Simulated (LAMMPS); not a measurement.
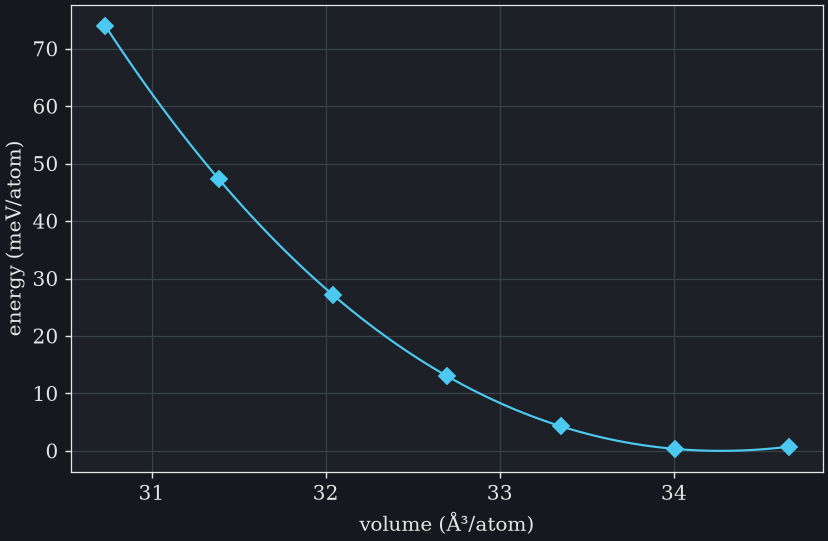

The figure shows the energy against volume.

Computed with LAMMPS 22 Jul 2025 update 4: interatomic potential or force field; energies at scaled volumes of the given cell, shape and fractions fixed unless a setting frees them, counted from the fit's minimum, third-order Birch-Murnaghan fit.

**For which of these solids was it computed?**
A. SiC, F-43m (No. 216)
B. Te, C2/m (No. 12)
C. Cu, Fm-3m (No. 225)
D. Al, Im-3m (No. 229)

B, Te: energy from 0.40 meV/atom to 73.98 meV/atom, V0 34.27 Å³/atom, B0 52.9 GPa. The others give: Al, energy from 0.34 meV/atom to 15.46 meV/atom, V0 15.95 Å³/atom, B0 69 GPa; SiC, energy from 0.20 meV/atom to 46.71 meV/atom, V0 10.09 Å³/atom, B0 224 GPa; Cu, energy from 0.00 meV/atom to 20.59 meV/atom, V0 11.81 Å³/atom, B0 142 GPa.

For Te, limits of the calculation: shape and atomic fractions are frozen while scaling, which makes layered, chain and framework solids too stiff.

Time and hardware: 4 timed runs behind this took 0.1 to 0.29 s of wall time each, on one thread of Arm Neoverse N1 or Arm Neoverse V1. Launch command: `lmp -in in.lammps -log none -nocite`. The hosts were shared with other jobs.
